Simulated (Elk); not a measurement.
# Electronic structure of magnetic MnS (Browneite)

How do the spin channels of MnS (Browneite) fill?

Calculated with Elk 11.2.3 (patched build); PBE with U = 4.00 eV on Mn d; all-electron APW+lo, Dirac cores, scalar-relativistic bands.

## Step 1: Starting point

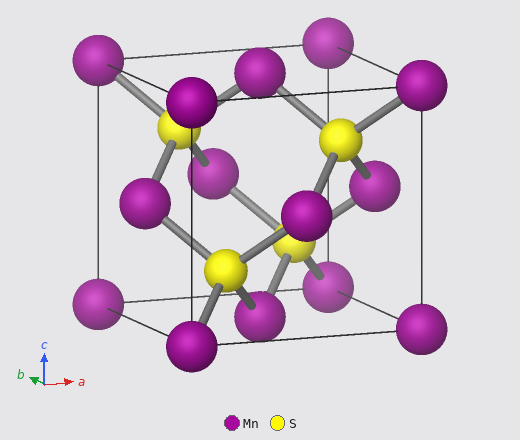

The cell as given, slightly off an axis (manganese purple, sulfur yellow). This picture shows the conventional cell, with its axes. Bonds to atoms that aren't drawn are left out. Some periodic images of atoms are drawn too.

## Step 2: Ground-state run

Bands and densities of states are read from a converged potential, so the magnetic state comes first.

This is the lowest of the starts that converged (antiferro q=(0,1/2,1/2) +-). Its cell is doubled, so bands are folded, the special points are those of the doubled cell and densities of states count per doubled cell.

The last three numbers of an atom's line are a seed field in its sphere. It points against the wanted moment and shrinks by the factor reducebf each loop.

Contents of elk.in:

```
tasks
  0

xctype
  20

rgkmax
  7.0

nempty
  12

swidth
  0.001837

reducebf
  0.6

epsengy
  1e-05

maxscl
  100

lmaxi
  3

lmaxo
  10

lmaxapw
  10

spinpol
  .true.

sppath
  './'

avec
  0.00000000000 5.29123314895 5.29123314895
  10.58246629790 0.00000000000 10.58246629790
  10.58246629790 5.29123314895 5.29123314895

atoms
  2
  'Mn.in'
  2
  0.0000000000 0.0000000000 0.0000000000   0.000000 0.000000 -0.450000
  0.0000000000 0.5000000000 0.0000000000   0.000000 0.000000 0.450000
  'S.in'
  2
  0.2500000000 0.0000000000 0.2500000000   0.000000 0.000000 0.000000
  0.2500000000 0.5000000000 0.2500000000   0.000000 0.000000 0.000000

ngridk
  8 4 8

dft+u
  1 1
  1 2 0.146997 0.000000
```

Launch:

```bash
OMP_NUM_THREADS=4 elk
```

Numbers of over 12 decimals in the logs are rounded to 6 here.

What it wrote:

```text
┌─────────────────────────┐
│ Elk code version 11.2.3 │
└─────────────────────────┘

All units are atomic (Hartree, Bohr, etc.)

┌─────────────────────────────────────────────────┐
│ Ground-state run starting from atomic densities │
└─────────────────────────────────────────────────┘

Lattice vectors :
   0.000000000       5.291233149       5.291233149
   10.58246630       0.000000000       10.58246630
   10.58246630       5.291233149       5.291233149

Species : 1 (Mn)
 parameters loaded from : Mn.in
 name : manganese
 nuclear charge    :   -25.00000000
 electronic charge :    25.00000000
 atomic mass :    100145.9370
 muffin-tin radius :    2.364700343
 number of radial points in muffin-tin :    993
 inner part over the whole radius :   0.9997381522E-02
 number on inner part of muffin-tin    :    700
 approximate nuclear radius :   0.7074591925E-04
 number of mesh points to nuclear radius :    330
 atomic positions (lattice), magnetic fields (Cartesian) :
  1 :   0.00000000  0.00000000  0.00000000    0.00000000  0.00000000 -0.45000000
  2 :   0.00000000  0.50000000  0.00000000    0.00000000  0.00000000  0.45000000

Species : 2 (S)
 parameters loaded from : S.in
 name : sulphur
 nuclear charge    :   -16.00000000
 electronic charge :    16.00000000
 atomic mass :    58450.91931
 muffin-tin radius :    2.167641981
 number of radial points in muffin-tin :    793
 inner part over the whole radius :   0.9934880177E-02
 number on inner part of muffin-tin    :    554
 approximate nuclear radius :   0.6195814986E-04
 number of mesh points to nuclear radius :    251
 atomic positions (lattice), magnetic fields (Cartesian) :
  1 :   0.25000000  0.00000000  0.25000000    0.00000000  0.00000000  0.00000000
  2 :   0.25000000  0.50000000  0.25000000    0.00000000  0.00000000  0.00000000

Total number of atoms per unit cell :    4
Total muffin-tin volume :    196.1022998
 ratio of muffin-tin to unit cell volume :   0.3309420864

Spin treatment :
 spin-polarised
 global magnetic field (Cartesian) :    0.000000000       0.000000000       0.000000000
 collinear magnetisation in z-direction

Number of Bravais lattice symmetries :   16
Number of crystal symmetries         :   16
Crystal has no inversion symmetry
Complex Hermitian eigensolver will be used

k-point grid :      8     4     8
k-point offset :    0.000000000       0.000000000       0.000000000
k-point set is reduced with full crystal symmetry group
Total number of k-points :       55

Muffin-tin radius times maximum |G+k| :    7.000000000
 using average radius
Maximum |G+k| for APW functions       :    3.088910545
Maximum (1/2)|G+k|²                   :    4.770684178
Maximum |G| for potential and density :    12.00000000
Constant for pseudocharge density :    7
 order of it for each species :   14  14
 order of it for pair densities of each species (exact exchange by exxq0 0: 18) :   11   8
Radial integration step length :    1

G-vector grid sizes :     30    60    50
Number of G-vectors :    17273

Maximum angular momentum used for
 APW functions            :   10
 outer part of muffin-tin :   10
 inner part of muffin-tin :    3

Number of empty states         :     48
Total number of valence states :    140
Total number of core states    :     40

Third-order local-orbitals added for an l without core states : T
Total number of local-orbitals :     56

Exchange-correlation functional :     20     0     0
 Perdew-Burke-Ernzerhof, Phys. Rev. Lett. 77, 3865 (1996)
 gradient requirement :    1
 generalised gradient approximation (GGA)

DFT+U calculation
 fully localised limit (FLL)
 see Phys. Rev. B 52, R5467 (1995)
 species : 1 (Mn), l = 2, U =   0.14699700, J =   0.00000000

Smearing type :    3
 Fermi-Dirac
Smearing width :   0.1837000000E-02
Effective electronic temperature (K) :    580.0787206

Mixing type :    3
 Broyden mixing, J. Phys. A: Math. Gen. 17, L317 (1984)

Kohn-Sham potential initialised from atomic data

┌──────────────────────────────┐
│ Self-consistent loop started │
└──────────────────────────────┘

┌─────────────────┐
│ Loop number : 1 │
└─────────────────┘

Energies :
 Fermi                       :     0.36724831091475E-01
 sum of occupied eigenvalues :     -1811.3408583408
 electron kinetic            :      3149.6538838533
 core electron kinetic       :      2883.7304433762
 Coulomb                     :     -6109.9262821817
 Coulomb potential           :     -4746.1415436922
 nuclear-nuclear             :     -442.31771007217
 electron-nuclear            :     -6599.9466514130
 Hartree                     :      932.33807930343
 Madelung                    :     -3736.8555103356
 xc potential                :     -214.49209879639
 xc effective B-field        :    -0.535753
 external B-field            :      0.000000
 exchange                    :     -152.70695819829
 correlation                 :     -3.470276
 DFT+U                       :     0.582234
 electron entropic           :    -0.47111631419224E-04
 total energy                :     -3115.8674459549
 (external B-field energy excluded from total)

Density of states at Fermi energy :    2.230961077
 (states/Hartree/unit cell)

Estimated indirect band gap :   0.1328552331E-01
 from k-point 52 to k-point 46
Estimated direct band gap   :   0.2274082665E-01
 at k-point 52

Charges :
 core                        :    40.00000000
 valence                     :    42.00000000
 interstitial                :    5.761507975
 muffin-tins (core leakage)
  species : 1 (Mn)
   atom 1                    :    23.60009465     ( -0.2238231769E-06)
   atom 2                    :    23.60009465     ( -0.2238231769E-06)
  species : 2 (S)
   atom 1                    :    14.51915137     (  0.8649817275E-04)
   atom 2                    :    14.51915137     (  0.8649817275E-04)
 total in muffin-tins        :    76.23849203
 total calculated charge     :    81.99980087
 total charge                :    82.00000000
 error                       :   0.1991324726E-03

Moments :
 interstitial                :   0.1948977525E-16
 muffin-tins
  species : 1 (Mn)
   atom 1                    :    3.739425136
   atom 2                    :   -3.739425136
  species : 2 (S)
   atom 1                    :  -0.5116393312E-20
   atom 2                    :  -0.5116393312E-20
 total in muffin-tins        :  -0.1023278662E-19
 total moment                :   0.1947954246E-16

[... earlier loops left out ...]

┌──────────────────┐
│ Loop number : 22 │
└──────────────────┘

Energies :
 Fermi                       :     0.148333
 sum of occupied eigenvalues :     -1801.6416140698
 electron kinetic            :      3147.9482409325
 core electron kinetic       :      2883.3335109980
 Coulomb                     :     -6108.1557537341
 Coulomb potential           :     -4747.2596913459
 nuclear-nuclear             :     -442.31771007217
 electron-nuclear            :     -6595.1824193201
 Hartree                     :      929.34437565818
 Madelung                    :     -3734.5259080611
 xc potential                :     -201.56330389508
 xc effective B-field        :    -0.766859
 external B-field            :      0.000000
 exchange                    :     -152.66549091269
 correlation                 :     -3.455149
 DFT+U                       :     0.640258
 electron entropic           :    -0.42752130287233E-11
 total energy                :     -3115.6878948773
 (external B-field energy excluded from total)

Density of states at Fermi energy :   0.5444244598E-07
 (states/Hartree/unit cell)

Estimated indirect band gap :   0.1009970590
 from k-point 1 to k-point 50
Estimated direct band gap   :   0.1015126184
 at k-point 1

Charges :
 core                        :    40.00000000
 valence                     :    42.00000000
 interstitial                :    5.940213292
 muffin-tins (core leakage)
  species : 1 (Mn)
   atom 1                    :    23.48831448     ( -0.2238231289E-06)
   atom 2                    :    23.48831448     ( -0.2238231289E-06)
  species : 2 (S)
   atom 1                    :    14.54157888     (  0.8798882521E-04)
   atom 2                    :    14.54157888     (  0.8798882521E-04)
 total in muffin-tins        :    76.05978671
 total calculated charge     :    81.99979956
 total charge                :    82.00000000
 error                       :   0.2004353363E-03

Moments :
 interstitial                :   0.3586240712E-16
 muffin-tins
  species : 1 (Mn)
   atom 1                    :    4.475394320
   atom 2                    :   -4.475394320
  species : 2 (S)
   atom 1                    :  -0.4078306091E-20
   atom 2                    :  -0.4078306091E-20
 total in muffin-tins        :  -0.8156612181E-20
 total moment                :   0.3585425051E-16

┌──────────────────────────────┐
│ Self-consistent loop stopped │
└──────────────────────────────┘

Wrote STATE.OUT
```

It took 8.5 min on 4 threads of AMD EPYC 7R43, shared host; peak memory 0.6 GiB; 31 min of CPU time.

Spin moment in the muffin-tin sphere by atom:

| atom | spin moment in the muffin-tin sphere (μB) |
| --- | --- |
| Mn1 | 4.48 |
| Mn2 | -4.48 |
| S3 | 0.00 |
| S4 | 0.00 |

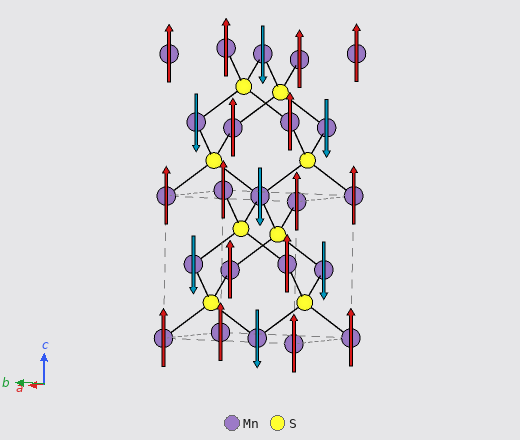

Spin moment in the muffin-tin sphere as arrows, the longest 4.48 μB. Up and down stand for the sign. Arrows give size and sign along the axis of quantisation, drawn up and down the page. The two directions have two colours. Bonds to atoms that aren't drawn are left out. 1×1×2 conventional cells are drawn. Some periodic images of atoms are drawn too.

This step gave:

* density of states at the Fermi level: 2.00e-9 states/eV/cell
* moment between the spheres: 0 μB
* magnetization: 0 μB
* final state: antiferromagnetic

## Step 3: Levels along a path and on the mesh

The potential is kept. Point names follow a standard table for this cell's lattice and can differ from other conventions. The density of states is interpolated from the levels on the mesh (so its value at the Fermi level can differ from the smeared one of the ground-state run), and the bands are solved anew along a path of special points.

elk.in: that of step 2 with these lines changed.

```diff
@@ -1,3 +1,5 @@
 tasks
-  0
+  10
+  20
+  15
 
@@ -48,4 +50,4 @@
   2
-  0.0000000000 0.0000000000 0.0000000000   0.000000 0.000000 -0.450000
-  0.0000000000 0.5000000000 0.0000000000   0.000000 0.000000 0.450000
+  0.0000000000 0.0000000000 0.0000000000   0.000000 0.000000 -0.000450
+  0.0000000000 0.5000000000 0.0000000000   0.000000 0.000000 0.000450
   'S.in'
@@ -61 +63,15 @@
   1 2 0.146997 0.000000
+
+wplot
+  300 60 1
+  -0.35000 0.25000
+
+plot1d
+  7 84
+  0.00000000 0.00000000 0.00000000
+  0.50000000 0.50000000 0.50000000
+  0.50000000 0.00000000 0.50000000
+  0.00000000 0.00000000 0.00000000
+  0.00000000 0.50000000 0.50000000
+  0.50000000 1.00000000 1.00000000
+  0.50000000 0.50000000 1.00000000
```

Launch:

```bash
OMP_NUM_THREADS=4 elk
```

What it wrote:

```text
┌─────────────────────────────────┐
│ Elk code version 11.2.3 started │
└─────────────────────────────────┘

Info(readinput): the functional depends on the density's gradient
 muffin-tin radial points multiplied by    2.00000
 (not where nrmtscf is given)

┌───────────────────┐
│ Current task : 10 │
└───────────────────┘
Info(checkmt): changed muffin-tin radius of species 1 (Mn) from   2.4000 to   2.3647
Info(checkmt): changed muffin-tin radius of species 2 (S) from   2.2000 to   2.1676

Info(writedos):
 Total density of states written to TDOS.OUT

 Partial density of states written to PDOS_Sss_Aaaaa.OUT
 for all species and atoms

 Spin-quantisation axis :    0.000000000       0.000000000       1.000000000

 Eigenvalues of a random matrix symmetrised with the site
 symmetries in the Yₗₘ basis written to ELMIREP.OUT for all
 species and atoms. Degenerate eigenvalues correspond to
 irreducible representations of each site symmetry group

 Interstitial density of states written to IDOS.OUT

 Fermi energy is at zero in plots

 DOS units are states/Hartree/unit cell

┌───────────────────┐
│ Current task : 20 │
└───────────────────┘

Info(bandstr):
 Band structure plot written to BAND.OUT

 Fermi energy is at zero in plot

 Vertex location lines written to BANDLINES.OUT

┌───────────────────┐
│ Current task : 15 │
└───────────────────┘

Info(writelsj):
 muffin-tin L, S and J expectation values written to LSJ.OUT

┌──────────────────┐
│ Elk code stopped │
└──────────────────┘
```

It took 1.7 min on 4 threads; peak memory 0.93 GiB.

Electronic bands along the path, in eV, zero at the Fermi level; # counts the bands kept:

| point | up #9 | up #10 | up #11 | up #12 | down #9 | down #10 | down #11 | down #12 |
| --- | --- | --- | --- | --- | --- | --- | --- | --- |
| Γ | -1.43 | -1.06 | -1.06 | 1.70 | -1.43 | -1.06 | -1.06 | 1.70 |
| X | -2.24 | -2.19 | -1.32 | 2.65 | -2.24 | -2.19 | -1.32 | 2.65 |
| M | -2.67 | -2.66 | -2.37 | 1.69 | -2.67 | -2.66 | -2.37 | 1.69 |
| Γ | -1.43 | -1.06 | -1.06 | 1.70 | -1.43 | -1.06 | -1.06 | 1.70 |
| Z | -2.03 | -1.11 | -1.11 | 2.56 | -2.03 | -1.11 | -1.11 | 2.56 |
| R | -2.05 | -1.32 | -1.17 | 2.62 | -2.05 | -1.32 | -1.17 | 2.62 |
| A | -3.03 | -3.03 | -2.63 | 2.23 | -3.03 | -3.03 | -2.63 | 2.23 |

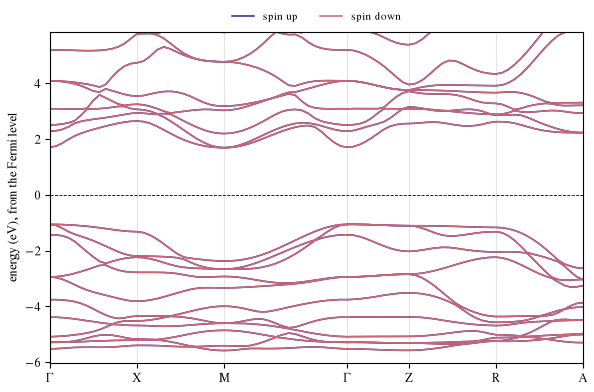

Electronic bands along the path; the two colours are the two spins.

The density of states has structure finer than the step of the table below, so its rows give means over 1 eV, whole bins alone (the curve runs from -9.52 to 6.75 eV). Peaks (eV: height): up = down -5.2: 7.84, -4.6: 5.55, 2.5: 4.20, 3.0: 5.03; Mn1 d up -5.2: 4.79, -4.6: 3.99; Mn1 d down 2.5: 2.45, 3.0: 3.49, 3.3: 2.21, 3.7: 2.51; S3 p up -5.2: 0.690, -4.6: 0.289, -4.2: 0.324, -2.8: 0.586; S3 p down -5.2: 0.673, -4.2: 0.328, -2.8: 0.557, -2.2: 0.531.

The density of states by energy, zero at the Fermi level; means over each step; values in states/eV/cell:

| energy (eV) | up = down | Mn1 d up | Mn1 d down | S3 p up | S3 p down |
| --- | --- | --- | --- | --- | --- |
| -7 | 0 | 0 | 0 | 0 | 0 |
| -6 | 0.136 | 0.0698 | 4.7e-4 | 0.0139 | 0.0139 |
| -5 | 4.60 | 2.79 | 0.0214 | 0.380 | 0.380 |
| -4 | 1.94 | 0.872 | 0.0295 | 0.222 | 0.222 |
| -3 | 1.54 | 0.277 | 0.0667 | 0.319 | 0.308 |
| -2 | 2.12 | 0.467 | 0.0952 | 0.412 | 0.443 |
| -1 | 0.655 | 0.155 | 0.0292 | 0.151 | 0.131 |
| 0 | 0 | 0 | 0 | 0 | 0 |
| 1 | 0 | 0 | 0 | 0 | 0 |
| 2 | 1.04 | 0.0198 | 0.552 | 0.0123 | 0.0117 |
| 3 | 3.04 | 0.0293 | 2.00 | 0.0459 | 0.0462 |
| 4 | 1.49 | 0.0101 | 0.876 | 0.0498 | 0.0512 |
| 5 | 1.26 | 0.0251 | 0.282 | 0.0477 | 0.0462 |
| 6 | 1.28 | 0.0383 | 0.199 | 0.0750 | 0.0751 |

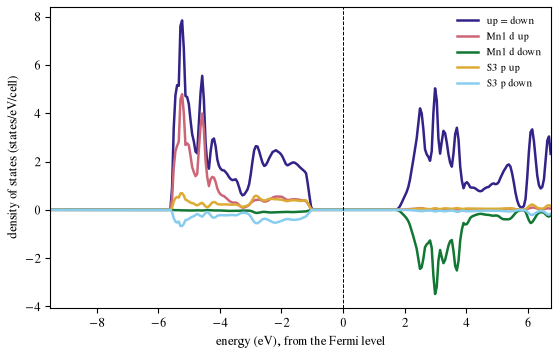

Density of states against energy. Down spins are drawn negative.

## Step 4: Results

```yaml
state: antiferromagnetic
largest_moment: 4.48 μB
```

What this shows: Right at the Fermi level (the table gives means over its steps) the density of states is 0 states/eV a cell for spin up and 0 for spin down: a gap in both channels. Within the window shown, the centres of the Mn1 d states of the two spins lie 7.1 eV apart, a rough measure of the splitting of the spins, to which the U adds. The state is the lowest of the starts that converged. These are Kohn–Sham levels without spin–orbit coupling.

[Logs and program files are shortened in this print: banners, set-up blocks, solver, clock and traceback lines can be left out without a mark of their own.]

[Logs are printed without paths, hosts, clocks, repeated set-up lines and the standing remarks that a program may print on its own settings, such as how far it seeks lower states.]

[Hosts, paths, dates, database ids (printed as entryN), source tags and the programs' standing remarks are cut or masked in the printed files.]

[Where a cell is said to come from a database of computed structures, the database is the Materials Project.]
